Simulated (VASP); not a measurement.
# Bands of TaAgO₃ along high-symmetry lines

TaAgO₃, trigonal, space group R3c (No. 161); a = 5.528 Å and c = 13.716 Å. These bands were calculated in VASP with the TB-mBJ functional and spin–orbit coupling (4 × 4 × 4 k-points). Dots are the computed points. Zero is the top of the valence band.

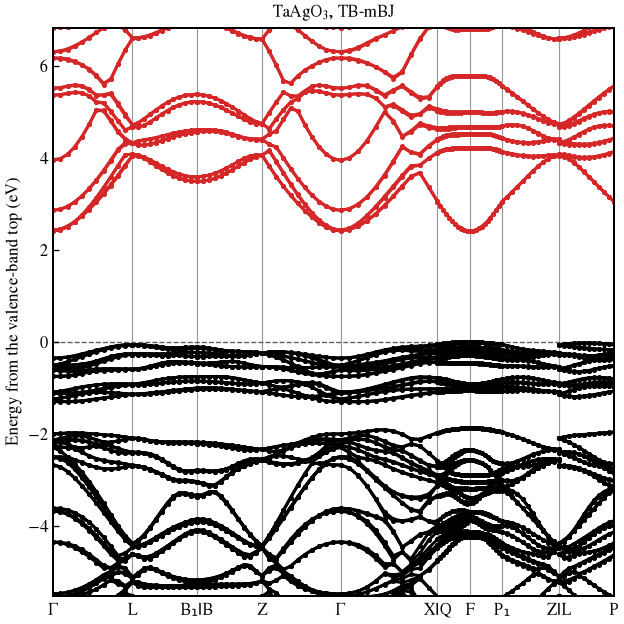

**Where on the path does the valence band peak?** Between F and Q (about 18 % of the way from F).

**Where does the lowest empty state lie?** At F. Another minimum, at Γ, lies only 2 meV higher.

**Is the gap on this path direct, and how large is it?** It is indirect, but only by 3 meV: 2.41 eV.

The run (VASP, SCF and bands, TB-mBJ, spin-orbit, TaAgO3, 10 atoms, k-mesh 4×4×4, cutoff 520 eV) took 11 min on 8 MPI ranks of Intel Xeon 6975P-C (Granite Rapids), shared host.
